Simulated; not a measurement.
## How the geometry moves the gap of Cs3Bi2Br9 (P-3m1)

Aim: gaps of Cs3Bi2Br9 (P-3m1) at the database cell and after a full relaxation.

Method: r2SCAN, HSE06 and G0W0, plane waves, PAW.

**The experiments to reproduce.**

- Gap 2.6 eV: direct gap from Tauc plot; UV-vis diffuse reflectance, Tauc plot; powder (antisolvent-crystallized powder) (“Cs3Bi2Br9/g-C3N4 Direct Z-Scheme Heterojunction for Enhanced Photocatalytic Reduction of CO2 to CO”, 2023, pmc:10601477).

- Gap 2.5 eV: indirect gap from Tauc plot; UV-vis diffuse reflectance, Tauc plot; powder (antisolvent-crystallized powder) (“Cs3Bi2Br9/g-C3N4 Direct Z-Scheme Heterojunction for Enhanced Photocatalytic Reduction of CO2 to CO”, 2023, pmc:10601477).

Report form: the programs' logs are mostly left out.

## (1) Set-up

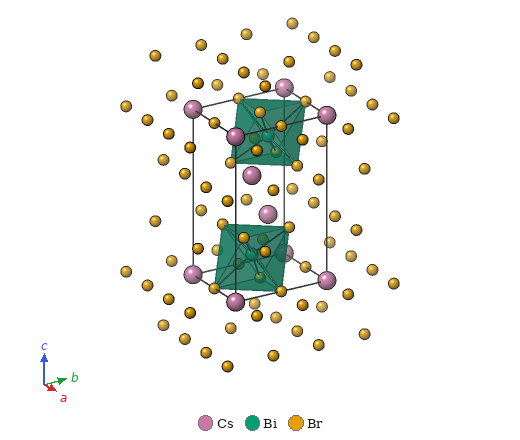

The starting structure, seen slightly off an axis (caesium pink, bismuth teal, bromine orange). Some periodic images of atoms are drawn too.

The cell and positions come from the Crystallography Open Database and are kept as given unless a step says otherwise. Spin-orbit coupling is left out unless a step names it. The default PAW set here is soft_2. Its files were made with PBE.

## (2) r2SCAN bands at the given cell

Levels along a band path, at the cheap level, show where the edges lie and whether the meshes to come will hold them.

This step: DFT, r2SCAN, plane waves, PAW.

input.yaml

```yaml
crystal:
  lattice:
    - [7.972, 0.0, 0.0]
    - [-3.986, 6.903954519, 0.0]
    - [0.0, 0.0, 9.867]
  atoms:
    - { symbol: Cs, position: [0.6666666667, 0.3333333333, 0.6669] }
    - { symbol: Cs, position: [0.3333333333, 0.6666666667, 0.3331] }
    - { symbol: Cs, position: [0.0, 0.0, 0.0] }
    - { symbol: Bi, position: [0.6666666667, 0.3333333333, 0.1918] }
    - { symbol: Bi, position: [0.3333333333, 0.6666666667, 0.8082] }
    - { symbol: Br, position: [0.5, 0.5, 0.0] }
    - { symbol: Br, position: [0.5, 0.0, 0.0] }
    - { symbol: Br, position: [0.0, 0.5, 0.0] }
    - { symbol: Br, position: [0.3353, 0.16765, 0.3394] }
    - { symbol: Br, position: [0.83235, 0.16765, 0.3394] }
    - { symbol: Br, position: [0.83235, 0.6647, 0.3394] }
    - { symbol: Br, position: [0.16765, 0.3353, 0.6606] }
    - { symbol: Br, position: [0.16765, 0.83235, 0.6606] }
    - { symbol: Br, position: [0.6647, 0.83235, 0.6606] }
kpoints:
  mp_grid: { grid: [6, 6, 2] }
  band_path:
    path:
      - [[0.0, 0.0, 0.0], [0.5, 0.0, 0.0], [0.33333333, 0.33333333, 0.0], [0.0, 0.0, 0.0], [0.0, 0.0, 0.5], [0.5, 0.0, 0.5], [0.33333333, 0.33333333, 0.5], [0.0, 0.0, 0.5]]
      - [[0.5, 0.0, 0.5], [0.5, 0.0, 0.0]]
      - [[0.33333333, 0.33333333, 0.5], [0.33333333, 0.33333333, 0.0]]
    npoints: 10
hamiltonian:
  xc: r2scan
scf:
  occupations: { method: fermi_dirac, width: 0.02 }
  n_extra_bands: 8
output:
  eigenvalues: true
  forces: true
  stress: true
  write_density: true
  write_potential: true
  elf: true
  volumetric_format: npy
```

On the command line:

```bash
$ dft run input.yaml --threads 3 --pin off --max-ram 92160MiB --backend cuda --events-out ev --progress --plain --runs-dir out --devices 1 --max-vram 13GiB
```

Elapsed: 17 s, on 1 × NVIDIA H100 80GB HBM3 (shared by 6 runs) with 3 threads of AMD EPYC 7R13 (Zen 3), shared host; peak memory 2 GiB.

Numbers from this step:

| Quantity | Value |
| --- | --- |
| pressure | 0.6206 GPa |
| filled bands | 60 |
| gap | 2.887 eV |
| valence top at | k = (0.067, 0.067, 0.000) |
| conduction bottom at | Γ |
| least direct gap | 2.892 eV |

The gap is indirect, with the least direct gap 0.004 eV higher.

## (3) Relaxing cell and ions

Gaps follow bond lengths, so the structure is brought to rest first.

input.yaml, the sections that differ from step 2:

```yaml
kpoints:
  mp_grid: { grid: [6, 6, 2] }
scf:
  occupations: { method: fermi_dirac, width: 0.02 }
relax:
  f_tol: 0.01
  max_steps: 60
  cell: {}
# crystal, hamiltonian: as in step 2
# output: removed
```

Run time: 22 s. Hardware: 1 × NVIDIA H100 80GB HBM3 (shared by 6 runs) with 3 threads; peak memory 1.2 GiB; 34 s of CPU time.

The steps of the relaxation:

| step | energy less that of the first step (eV) | largest force component (eV/Å) | pressure (GPa) | volume (Å³) |
| --- | --- | --- | --- | --- |
| 1 | 0.0000 | 0.2076 | 0.62 | 543.06 |
| 2 | -0.0222 | 0.0373 | 0.05 | 549.72 |
| 3 | -0.0256 | 0.0129 | 0.00 | 556.17 |
| 4 | -0.0259 | 0.0077 | 0.00 | 556.00 |
| 5* | -0.0272 | 0.0077 | 0.00 | 556.00 |

Relaxation steps marked * repeat the geometry before them on a plane-wave basis chosen anew for their cell, so energy and pressure can jump there.

Forces are held to the 12 operations that the run works with; a distortion that breaks them can't arise in this run.

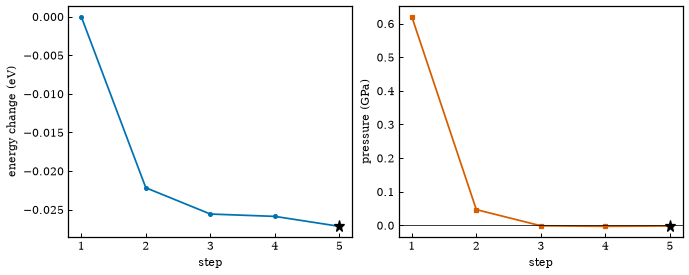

Energy and pressure along the relaxation. Stars mark steps on a basis chosen anew.

| conventional cell, symmetrised | before | after | change |
| --- | --- | --- | --- |
| a (Å) | 7.972 | 8.037 | +0.8 % |
| b (Å) | 7.972 | 8.037 | +0.8 % |
| c (Å) | 9.867 | 9.940 | +0.7 % |
| volume (Å³/atom) | 38.79 | 39.71 | +2.4 % |

The atoms that moved most (Å, as changes of fractional coordinates times the final cell):

| atom | dx | dy | dz | length |
| --- | --- | --- | --- | --- |
| Cs2 | 0.000 | 0.000 | 0.027 | 0.027 |
| Cs1 | 0.000 | 0.000 | -0.027 | 0.027 |
| Br13 | -0.006 | 0.003 | 0.019 | 0.020 |
| Br14 | 0.006 | 0.003 | 0.019 | 0.020 |
| Br12 | 0.000 | -0.007 | 0.019 | 0.020 |
| Br10 | 0.006 | -0.003 | -0.019 | 0.020 |
| Br11 | 0.000 | 0.007 | -0.019 | 0.020 |
| Br9 | -0.006 | -0.003 | -0.019 | 0.020 |

## (4) r2SCAN at the relaxed cell

input.yaml

```yaml
crystal:
  lattice:
    - [8.0365792638, 0.0, 0.0]
    - [-4.0182896319, 6.959881802, 0.0]
    - [0.0, 0.0, 9.9402750246]
  atoms:
    - { symbol: Cs, position: [0.6666666667, 0.3333333333, 0.6641432841] }
    - { symbol: Cs, position: [0.3333333333, 0.6666666667, 0.3358567159] }
    - { symbol: Cs, position: [0.0, 0.0, 0.0] }
    - { symbol: Bi, position: [0.6666666667, 0.3333333333, 0.1899569631] }
    - { symbol: Bi, position: [0.3333333333, 0.6666666667, 0.8100430369] }
    - { symbol: Br, position: [0.5, 0.5, 0.0] }
    - { symbol: Br, position: [0.5, 0.0, 0.0] }
    - { symbol: Br, position: [0.0, 0.5, 0.0] }
    - { symbol: Br, position: [0.3343493036, 0.1671746518, 0.3375031298] }
    - { symbol: Br, position: [0.8328253482, 0.1671746518, 0.3375031298] }
    - { symbol: Br, position: [0.8328253482, 0.6656506964, 0.3375031298] }
    - { symbol: Br, position: [0.1671746518, 0.3343493036, 0.6624968702] }
    - { symbol: Br, position: [0.1671746518, 0.8328253482, 0.6624968702] }
    - { symbol: Br, position: [0.6656506964, 0.8328253482, 0.6624968702] }
kpoints:
  mp_grid: { grid: [6, 6, 2] }
  band_path:
    path:
      - [[0.0, 0.0, 0.0], [0.5, 0.0, 0.0], [0.33333333, 0.33333333, 0.0], [0.0, 0.0, 0.0], [0.0, 0.0, 0.5], [0.5, 0.0, 0.5], [0.33333333, 0.33333333, 0.5], [0.0, 0.0, 0.5]]
      - [[0.5, 0.0, 0.5], [0.5, 0.0, 0.0]]
      - [[0.33333333, 0.33333333, 0.5], [0.33333333, 0.33333333, 0.0]]
    npoints: 10
hamiltonian:
  xc: r2scan
scf:
  occupations: { method: fermi_dirac, width: 0.02 }
  n_extra_bands: 8
output:
  eigenvalues: true
  forces: true
  stress: true
```

The job ended after 21 s (1 × NVIDIA H100 80GB HBM3 (shared by 6 runs) with 3 threads; peak memory 1.9 GiB; 25 s of CPU time).

Numbers from this step:

| Property | Result |
| --- | --- |
| pressure | -0.001886 GPa |
| gap | 2.880 eV |
| valence top at | k = (0.150, 0.000, 0.000) |
| conduction bottom at | Γ |
| least direct gap | 2.887 eV |

The gap is indirect, with the least direct gap 0.007 eV higher.

## (5) HSE06 at the relaxed cell

HSE06 mixes in a quarter of exact exchange at short range. Exchange couples all pairs of k points, which makes a full band path dear, so levels are read on the mesh and at chosen points.

This step: DFT, HSE06, plane waves, PAW.

Changes to input.yaml since step 4:

```diff
@@ -21,13 +21,18 @@
 kpoints:
-  mp_grid: { grid: [6, 6, 2] }
+  mp_grid: { grid: [3, 3, 2] }
   band_path:
     path:
-      - [[0.0, 0.0, 0.0], [0.5, 0.0, 0.0], [0.33333333, 0.33333333, 0.0], [0.0, 0.0, 0.0], [0.0, 0.0, 0.5], [0.5, 0.0, 0.5], [0.33333333, 0.33333333, 0.5], [0.0, 0.0, 0.5]]
-      - [[0.5, 0.0, 0.5], [0.5, 0.0, 0.0]]
-      - [[0.33333333, 0.33333333, 0.5], [0.33333333, 0.33333333, 0.0]]
-    npoints: 10
+      - [0.0, 0.0, 0.0]
+      - [0.5, 0.0, 0.0]
+      - [0.33333333, 0.33333333, 0.0]
+      - [0.0, 0.0, 0.5]
+      - [0.5, 0.0, 0.5]
+      - [0.33333333, 0.33333333, 0.5]
+      - [0.066666666, 0.066666666, 0.0]
+      - [0.15, 0.0, 0.0]
+    npoints: 1
 hamiltonian:
-  xc: r2scan
+  xc: hse06
 scf:
-  occupations: { method: fermi_dirac, width: 0.02 }
+  occupations: { method: fixed }
   n_extra_bands: 8
@@ -35,3 +40,5 @@
   eigenvalues: true
-  forces: true
-  stress: true
+  write_density: true
+  write_potential: true
+  elf: true
+  volumetric_format: npy
```

The job ended after 73 s (1 × NVIDIA H100 80GB HBM3 (shared by 6 runs) with 3 threads; peak memory 1.8 GiB; 2.4 min of CPU time).

Numbers from this step:

| Property | Result |
| --- | --- |
| gap | 3.230 eV |
| valence top at | k = (0.067, 0.067, 0.000) |
| conduction bottom at | Γ |
| least direct gap | 3.236 eV |

The gap stands +0.35 eV against r2SCAN.

## (6) G0W0 at the relaxed cell

Now the one-shot GW correction: screening in the RPA, then the self-energy of the levels asked for.

This step: G0W0 on r2SCAN, plane waves, PAW.

Changes to input.yaml since step 5:

```diff
@@ -22,23 +22,11 @@
   mp_grid: { grid: [3, 3, 2] }
-  band_path:
-    path:
-      - [0.0, 0.0, 0.0]
-      - [0.5, 0.0, 0.0]
-      - [0.33333333, 0.33333333, 0.0]
-      - [0.0, 0.0, 0.5]
-      - [0.5, 0.0, 0.5]
-      - [0.33333333, 0.33333333, 0.5]
-      - [0.066666666, 0.066666666, 0.0]
-      - [0.15, 0.0, 0.0]
-    npoints: 1
 hamiltonian:
-  xc: hse06
+  xc: r2scan
 scf:
   occupations: { method: fixed }
-  n_extra_bands: 8
-output:
-  eigenvalues: true
-  write_density: true
-  write_potential: true
-  elf: true
-  volumetric_format: npy
+gw:
+  n_empty_bands: 500
+  ecut_chi: 54
+  qp_bands: [v4, c4]
+  qp_kpoints: band_edges
+  screening: { model: contour_deformation }
```

Run time: 50 s. Hardware: 1 × NVIDIA H100 80GB HBM3 (shared by 6 runs) with 3 threads; peak memory 3.3 GiB; 75 s of CPU time.

This step gave:

- bands summed: 560
- RPA ε∞ on this mesh (eigenvalues): 3.354, 3.378, 3.378
- plane waves in the screening matrix: 491
- G0W0 gap on the mesh: 3.976 eV
- k of the valence top: 0, 0, 0
- k of the conduction bottom: 0, 0, 0
- starting gap on the mesh: 2.887 eV
- least direct G0W0 gap on the computed points: 3.976 eV

The gap on the mesh goes from 2.89 eV to 3.98 eV, a correction of +1.09 eV. Between the two edge states, bare exchange in place of the xc potential would open the gap by 5.37 eV, and correlation takes back 4.28 eV.

## (7) G0W0 at the given cell

input.yaml

```yaml
crystal:
  lattice:
    - [7.972, 0.0, 0.0]
    - [-3.986, 6.903954519, 0.0]
    - [0.0, 0.0, 9.867]
  atoms:
    - { symbol: Cs, position: [0.6666666667, 0.3333333333, 0.6669] }
    - { symbol: Cs, position: [0.3333333333, 0.6666666667, 0.3331] }
    - { symbol: Cs, position: [0.0, 0.0, 0.0] }
    - { symbol: Bi, position: [0.6666666667, 0.3333333333, 0.1918] }
    - { symbol: Bi, position: [0.3333333333, 0.6666666667, 0.8082] }
    - { symbol: Br, position: [0.5, 0.5, 0.0] }
    - { symbol: Br, position: [0.5, 0.0, 0.0] }
    - { symbol: Br, position: [0.0, 0.5, 0.0] }
    - { symbol: Br, position: [0.3353, 0.16765, 0.3394] }
    - { symbol: Br, position: [0.83235, 0.16765, 0.3394] }
    - { symbol: Br, position: [0.83235, 0.6647, 0.3394] }
    - { symbol: Br, position: [0.16765, 0.3353, 0.6606] }
    - { symbol: Br, position: [0.16765, 0.83235, 0.6606] }
    - { symbol: Br, position: [0.6647, 0.83235, 0.6606] }
kpoints:
  mp_grid: { grid: [3, 3, 2] }
hamiltonian:
  xc: r2scan
scf:
  occupations: { method: fixed }
gw:
  n_empty_bands: 489
  ecut_chi: 54
  qp_bands: [v4, c4]
  qp_kpoints: band_edges
  screening: { model: contour_deformation }
```

Run time: 54 s. Hardware: 1 × NVIDIA H100 80GB HBM3 (shared by 6 runs) with 3 threads; peak memory 3.3 GiB.

Numbers from this step:

| Property | Result |
| --- | --- |
| bands summed | 549 |
| RPA ε∞ on this mesh (eigenvalues) | 3.404, 3.404, 3.408 |
| plane waves in the screening matrix | 491 |
| G0W0 gap on the mesh | 3.965 eV |
| k of the valence top | 0, 0, 0 |
| k of the conduction bottom | 0, 0, 0 |
| starting gap on the mesh | 2.892 eV |
| least direct G0W0 gap on the computed points | 3.965 eV |

The gap on the mesh goes from 2.89 eV to 3.97 eV, a correction of +1.07 eV. Between the two edge states, bare exchange in place of the xc potential would open the gap by 5.34 eV, and correlation takes back 4.26 eV.

## (8) Together

G0W0 rows are gaps on the mesh, lowered by the amount that the mesh misses the start's edges, a rough step that assumes the same correction there.

| level | given cell (eV) | relaxed cell (eV) | change (eV) |
| --- | --- | --- | --- |
| r2SCAN | 2.89 | 2.88 | −0.01 |
| HSE06 | - | 3.23 | - |
| G0W0@r2SCAN | 3.96 | 3.97 | +0.01 |

## (9) What came out

```yaml
volume_change: +2.4 %
r2scan_given_cell: 2.89 eV
r2scan_relaxed_cell: 2.88 eV
hse06_relaxed_cell: 3.23 eV
g0w0_r2scan_relaxed_cell: 3.97 eV
g0w0_r2scan_given_cell: 3.96 eV
known_limits: not at the basis limit; no spin-orbit coupling
```

Relaxation changes the volume by +2.4 % and the gap by −0.01 eV (r2SCAN) and +0.01 eV (G0W0@r2SCAN). Against experiment, by G0W0@r2SCAN at the given cell: the gap of 3.96 eV lies +1.46 eV from the measured 2.5 eV (indirect, 2023). The calculation has static nuclei and no excitons; a measured gap holds zero-point and thermal motion, which mostly lowers it. A miss this large is more than these effects usually give: tightly bound excitons can cover part of it, absorption edges can read low, one-shot GW can overshoot, and the runs shown don't tell these apart. Bands and cutoff are finite, so the gap is not at the basis limit. The miss can reach some tenths of an eV and take either sign; the mesh is an error of its own. Where an edge is built on 6p states of lead, bismuth or thallium, scalar-relativistic gaps usually stand too wide, by a few tenths to over one eV. The many-body steps are scalar-relativistic: spin-orbit coupling is not in them.

[Paths, hosts, dates, memory and timing lines, banners, echoed tables and standing remarks are left out of the program output.]

[Logs are printed without paths, hosts, clocks, repeated set-up lines and the standing remarks that a program may print on its own settings, such as how far it seeks lower states.]

[Runs of the session that timed out or met a known fault of the program may be left out.]

[Cells called generated may have been cut or substituted from an entry of the Crystallography Open Database or the Materials Project.]

[Hosts, paths, dates, database ids (printed as entryN), source tags and the programs' standing remarks are cut or masked in the printed files.]
